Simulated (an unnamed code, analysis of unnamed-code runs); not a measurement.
# The substitutional impurity S_O in MgO (Fm-3m) at charge −1, part 2 of 2

How does the lattice of MgO (Fm-3m) respond to S_O at charge −1, and which states lie at the filling edge? The model is a cell of 54 host atoms with 1 O taken out and 1 S put in.

unnamed code; plane-wave PAW DFT, PBEsol; relaxation and single points of a defect supercell at fixed charge in a uniform background.

So far: The structure; Relaxation, PBEsol.

## (3) Single point on the relaxed structure

Level of this step: plane-wave PAW DFT, PBEsol; single point of a charged defect supercell on the structure relaxed with PBEsol; PAW set soft_1 (unnamed code).

The relaxed structure is kept and the sampling changed to a 2×2×2 shifted mesh. This run also reports how far each state near the gap is spread, and the spin density at the nuclei.

The sampling is now a 2×2×2 shifted mesh.

Input file qm1_M1.point/input.yaml:

```yaml
crystal:
  checkpoint: "../qm1_M1.relax_smeared.run"
  host: checkpoint
total_charge: -1
basis:
  ecutwfc: 420
  xc_grid: 2
hamiltonian:
  xc: pbesol
  pseudopotentials: { kind: paw, paw: { folder: soft_1 }, xc_functional: pbe }
kpoints:
  mp_grid: { grid: [2, 2, 2], shift: [0.5, 0.5, 0.5] }
magnetization:
  spin_polarized: true
  initial_magnetization: 1
  spin_locking: { lock_magnetization: hard }
scf:
  occupations: { method: fermi_dirac, width: 0.01 }
  max_iter: 80
output:
  forces: true
  eigenvalues: true
  charged_corrections:
    epsilon: 3.24
    static_epsilon: 10.37
    defect_position: [0.5, 0.5, 0.5]
  eigenstates: { localisation: true }
  populations: true
  efg: {}
  band_densities: [{ bands: [v1, v1] }, { bands: [c1, c1] }]
  write_density: true
  write_potential: true
  volumetric_format: npy
checkpoint:
  read: "../qm1_M1.relax_smeared.run"
  write: "../qm1_M1.point.run"
  compress: false
  write_wavefunctions: false
  write_every: 100000
```

The run is started by

```
$ dft run input.yaml --threads 4 --pin off --max-ram 7536MiB --backend cpu --events-out ev --progress --plain --runs-dir out
```

Numbers of over 12 decimals in the logs are rounded to 6 here.

The log of the run:

```text
[...]
Warning: the structure is left as typed, atoms and lattice, because the structure lies near a more symmetric one, of 48 operations (crystal.symmetry.tolerance = 1.0e-5, fractional), and moving it onto that would take the farthest atom 1.09 tolerances from [...]
crystal.checkpoint: the structure is that of <dir>, a `relax` run, at its step 5: its result, under pbesol at a charge of -1 e; 54 atoms read, 0 with a starting moment; crystal.structure_sha256 for this input is
[...]
Crystal: 54 atoms, lattice volume = 505.423 Å³
Basis set: ecut = 420 eV, 9841 PW (Γ), exchange–correlation on 120×120×120 points (8 copies of the dense FFT grid, shifted against one another)
Bands: 271, of which v1, the nominal top of the filled ones, is band 217 counted from 1 (216 counted from 0)
Symmetry: 1 space group operations
[...]
k-points: 4 of 8 (time reversal used)
[...]
Starting moments: Σ|m| = 1 μB on 54 of 54 sites; this step starts from the density that it was given
[...]
iter 1 solved again at ethr=2.44e-5 eV; its pass at ethr=3.10e-3 eV (dr2=1.06e-1 eV) is discarded
[...]
SCF iter   8: F=-67155.852808 eV  HF=-67155.852808 eV  |F-HF|=8.60e-9  |Δ(HF+E_count)|=   1.22e-9  Δρ=8.79e-7 (↑8.79e-7 ↓8.59e-7)  dr2=1.08e-8  dr2_m=1.60e-10  M=1.000 μB ∫|m|=1.007 μB  ethr=5.31e-12  ⟨swp⟩=7.0  Hψ=10643  notcnv=0
SCF 1 converged in 8 iterations: F = -67155.852808 eV  dr2 = 1.08e-8
[...]
SCF converged after 8 iterations
Stability checked in part: among states of this total moment the steps that led to this state did not find it unstable. No probe was made; neither looks for a lower state of another moment (fixed_total_moment; see scf.lower_state_search)
Magnetization: 1.0000 μB (217.0000 up, 216.0000 down)
Absolute magnetization: 1.0069 μB (∫|ρ↑−ρ↓|, with the PAW one-centre terms)
[...]
Per-site moments (μB) at R_I (Å): [(0.00527718, 0.855766), (0.011620, 0.868158), (0.00568919, 0.855111), [... 51 left out ...]
Free energy (F): -67155.852808 eV
[...]
Internal energy: -67155.852808 eV  (E = F + TS)
E sigma→0 (E₀):  -67155.852808 eV
Fermi energy:    13.788638 (↑ 14.524187, ↓ 10.995032) eV
[...]
--- Forces (eV/Å), atoms counted from 1 ---
  atom   1  Mg     0.00005150    -0.00008463     0.00021578
  atom   2  O      0.00710906     0.00688628     0.00686272
  [... 13 atoms left out ...]
  atom  16  O     -0.01569998     0.01583900    -0.00008266
  [... 11 atoms left out ...]
  atom  28  S      0.00018394    -0.00017956    -0.00057802
  atom  29  Mg     0.00315589     0.00334622     0.00579441
  [... 2 atoms left out ...]
  atom  32  O     -0.00003143     0.01580556    -0.01587872
  atom  33  Mg     0.00327584     0.00564008     0.00363741
  atom  34  O     -0.00913463     0.00320372    -0.00911157
  atom  35  Mg    -0.00573546    -0.00337067    -0.00313321
  [... 9 atoms left out ...]
  atom  45  Mg     0.00540062     0.00347840     0.00384087
  [... 1 atom left out ...]
  atom  47  Mg    -0.00324155    -0.00542797    -0.00297667
  [... 3 atoms left out ...]
  atom  51  Mg    -0.00331883    -0.00330211    -0.00534104
  [... 3 atoms left out ...]
  max |Σ_I F_I| component: 3.94e-7 eV/Å
--- PAW observables at the nuclei: V_zz in 10²¹ V/m², potentials from the cell's mean, atoms counted from 1 ---
  [... 30 lines on atoms farther from the defect left out ...]
  atom  16  O  V_zz =    -1.547022   η = 0.5949   by run symmetry: allowed
            electrostatic potential = -624.119833 V   contact ρ = 2145.841024 e/Å³   contact ρ_s (e/Å³): all electrons +0.726481, valence +0.720854
  [... 22 lines on atoms farther from the defect left out ...]
  atom  28  S  V_zz =    +0.136926   η = 0.0014   by run symmetry: allowed
[...]
atom  29  Mg V_zz =    -1.574271   η = 0.0108   by run symmetry: allowed
[...]
atom  32  O  V_zz =    -1.547058   η = 0.5950   by run symmetry: allowed
[...]
atom  33  Mg V_zz =    -1.574514   η = 0.0108   by run symmetry: allowed
[...]
atom  34  O  V_zz =    -1.474636   η = 0.5583   by run symmetry: allowed
[...]
atom  35  Mg V_zz =    -1.574525   η = 0.0109   by run symmetry: allowed
[...]
atom  45  Mg V_zz =    -1.574493   η = 0.0108   by run symmetry: allowed
[...]
atom  47  Mg V_zz =    -1.574716   η = 0.0108   by run symmetry: allowed
[...]
atom  51  Mg V_zz =    -1.574559   η = 0.0108   by run symmetry: allowed
[...]
--- Charged-cell corrections in eV (Makov–Payne, q = -1.000 e, ε = 3.240 of the electrons, 10.370 with the ions) ---
[...]
E_corr1          = +0.805746  (monopole, q²α_M/2εL)
  F Makov-Payne    = n/a  (the rows are of the electrons' constant alone; dft place-levels tells what screens the charge)
[...]
--- Band table (eV; the first three rows and the last of 8) ---
[...]
[... further k-points left out ...]
--- Löwdin populations: 54 sites ---
  site symbol       q [e]    m [muB]
     0     Mg      8.4845     0.0247
     1      O      7.3909     0.0159
  [... 13 atoms left out ...]
    15      O      7.3923     0.0135
  [... 11 atoms left out ...]
    27      S      7.3487     0.0191
    28     Mg      8.4934     0.0134
  [... 2 atoms left out ...]
    31      O      7.3923     0.0135
    32     Mg      8.4934     0.0134
    33      O      7.3923     0.0138
    34     Mg      8.4934     0.0134
  [... 9 atoms left out ...]
    44     Mg      8.4934     0.0134
  [... 1 atom left out ...]
    46     Mg      8.4934     0.0134
  [... 3 atoms left out ...]
    50     Mg      8.4934     0.0134
  [... 3 atoms left out ...]
  spilling = 0.009458 (of n_electrons = 433.000000)
--- Band densities, each state counted as filled ---
  window                                       electrons  max residual (eV)  cut levels
  bands: [v1, v1]                    1.000000 + 1.000000             2.7e-4           0
  bands: [c1, c1]                    1.000000 + 1.000000             2.8e-4           0
```

Wall time 79 s (4 threads of Arm Neoverse V2, shared host); peak memory 2.9 GiB; 5.2 min of CPU time.

Under PBEsol at a 2×2×2 shifted mesh the largest force component on this structure is 0.02 eV/Å.

From eigenstates.tsv, first k-point; energies on the run's zero. The participation number counts the atoms that a state is spread over, of 54; bands count from 0.

```
spin  band  energy (eV)  occupation  participation  largest share on  share
down   210        7.743        1.00           19.4                O2   0.10
down   211        7.921        1.00           25.6                O4   0.06
down   212        7.921        1.00           25.6               O20   0.06
down   213        8.324        1.00            5.6               S28   0.38
down   214        8.620        1.00            6.4               S28   0.33
down   215        8.620        1.00            6.4               S28   0.33
down   216       13.363        0.00           53.0                O6   0.02
down   217       15.163        0.00           52.9                O2   0.03
down   218       15.621        0.00           47.4               S28   0.05
down   219       15.695        0.00           42.6               S28   0.06
down   220       15.695        0.00           42.6               S28   0.06
  up   211        7.899        1.00           25.6                O4   0.06
  up   212        7.899        1.00           25.6               O20   0.06
  up   213        8.310        1.00            5.5               S28   0.38
  up   214        8.604        1.00            6.3               S28   0.33
  up   215        8.604        1.00            6.3               S28   0.33
  up   216       13.290        1.00           53.0                O6   0.02
  up   217       15.096        0.00           52.9                O2   0.03
  up   218       15.554        0.00           48.0               S28   0.05
  up   219       15.635        0.00           44.3               S28   0.06
  up   220       15.635        0.00           44.3               S28   0.06
  up   221       15.849        0.00           46.1                O6   0.04
```

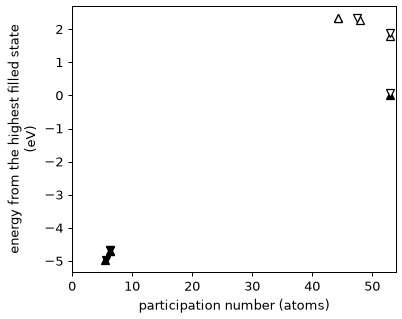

States next to the filling edge at the first k-point: energy against spread. Filled marks are occupied, open marks empty; triangles up and down are the spins.

Löwdin populations of the atoms near the centre, and their excess over far atoms of the same element, which can also hold differences between inequivalent host sites (the log counts sites from 0):

```csv
atom,distance from the centre (Å),electrons,excess
S28,0.01,7.349,-
Mg33,2.27,8.493,-0.001
Mg51,2.27,8.493,-0.001
Mg35,2.27,8.493,-0.001
Mg45,2.27,8.493,-0.001
Mg29,2.28,8.493,-0.001
Mg47,2.28,8.493,-0.001
O32,3.01,7.392,0.000
```

The atoms' spheres hold 0.43 of the 1 μB, none over 0.02 μB.

Contact couplings A = (2/3) μ0 ge μB gN μN ρs / (2S h), for each element's most abundant magnetic isotope:

```csv
atom,isotope,distance from the centre (Å),contact spin density (e/Å³),A (MHz)
O38,17O,4.25,1.02,-91.9
O50,17O,4.24,1.02,-91.9
O14,17O,4.24,1.02,-91.9
O42,17O,4.25,1.02,-91.9
O6,17O,4.25,1.02,-91.9
O18,17O,4.25,1.02,-91.9
O54,17O,5.16,0.954,-85.7
O2,17O,5.15,0.954,-85.7
O20,17O,5.16,0.908,-81.6
O36,17O,5.16,0.908,-81.6
```

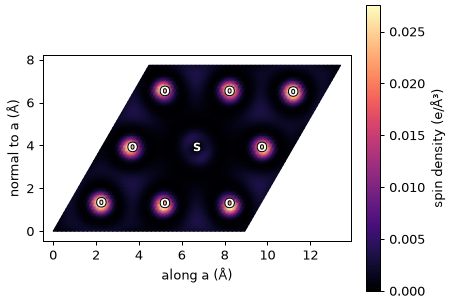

Spin density in the ac plane at fractional y = 0.500, through the centre, with atoms of O and S within 0.45 Å of it.

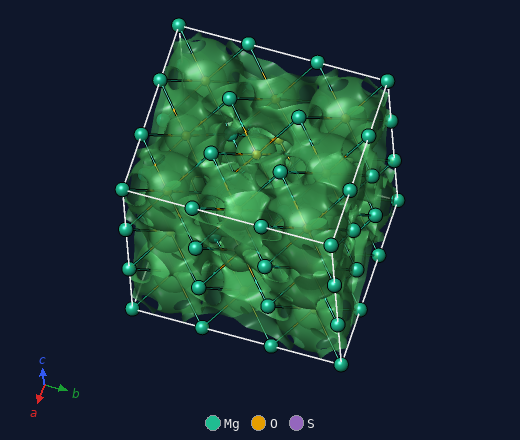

Surface of spin density = 0.002 e/Å³, which holds about 70 % of the integral of its size. Bonds to atoms that aren't drawn are left out.

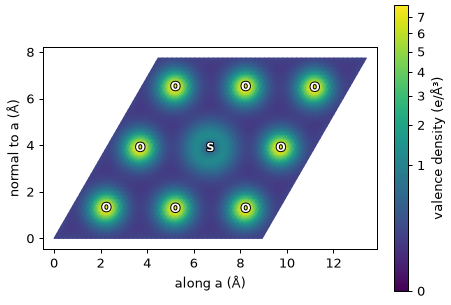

Valence density in the ac plane at fractional y = 0.500, through the centre, with atoms of O and S within 0.45 Å of it. It is the smooth field of the valence electrons, not physical close to the nuclei. The colour scale is stretched toward low values.

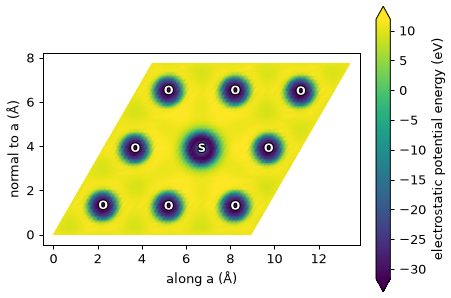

Electrostatic potential energy in the ac plane at fractional y = 0.500, through the centre, with atoms of O and S within 0.45 Å of it. With pseudopotentials it is smooth inside the atoms' cores, unlike the true potential.

From the caveats of place-levels on the PBEsol run of this state at a 2×2×2 shifted mesh, each cut to its opening words:

- charge −1 (1 μB): it parts from the run at its places by a charge that spreads by about 2.5 Å along one vector (1.3 Å or more is wide), by its potential at epsilon 3.24, taken [...]
- charge −1 (1 μB): its alignment with the host at atomic sites is doubtful: the cell is too small to show whether the defect's potential has decayed: take a larger one
- charge −1 (1 μB): its moments are held at its close (magnetization.spin_locking), by a field of 0.425 eV a Bohr magneton, and its energy and levels are of the state that this [...]

## (4) Outcome

```json
{
  "charge": "−1",
  "total moment": "1.00 μB, locked in the input",
  "energy gained in the first finished relaxation of this state as set up": "2.46 eV, from the randomly displaced start",
  "largest displacement from the ideal sites": "0.17 Å",
  "neighbours of S28": "Mg 2.27, Mg 2.27, Mg 2.27, Mg 2.27, Mg 2.27, Mg 2.27 Å",
  "move of S28 off its site": "0.00 Å",
  "states at the filling edge": "highest filled above lowest empty"
}
```

At charge −1 the cell relaxes by 2.46 eV from its start (a figure that depends in part on that start) in its first finished relaxation; after the last one (PBEsol) atoms stand up to 0.17 Å from the ideal sites. place-levels (PBEsol) holds charge −1 at 1 μB. The energy fell by 2.460 eV from the randomly displaced start; against the sites as typed, Mg51 ends farthest off, by 0.17 Å, once the mean shift is taken out. Against a neutral run at the same places, place-levels reads the difference in charge as wide (2.53 Å where it is widest against the cell, wide from 1.26 Å); the carrier so read can be that of either run. Under PBEsol at a 2×2×2 shifted mesh, the highest filled level lies above the lowest empty one, over k-points or spin channels, under a smearing of 0.01 eV. Under PBEsol the spin or a carrier reads as spread out; as far as it is, those hyperfine couplings shrink as the cell grows and aren't those of a centre alone. Keep in mind: the images are only 8.9 Å apart; PBEsol makes the gap too small and tends to spread out bound carriers.

[Logs are printed without paths, hosts, clocks, repeated set-up lines and the standing remarks that a program may print on its own settings, such as how far it seeks lower states.]

[Hosts, paths, dates, database ids (printed as entryN), source tags and the programs' standing remarks are cut or masked in the printed files.]

[A defect's name tells the site on which it was built; relaxed atoms can leave that site.]

[For some hosts the program warned that the k-mesh of the response run may be too coarse for force constants and the static dielectric constant; such warnings are not shown here.]
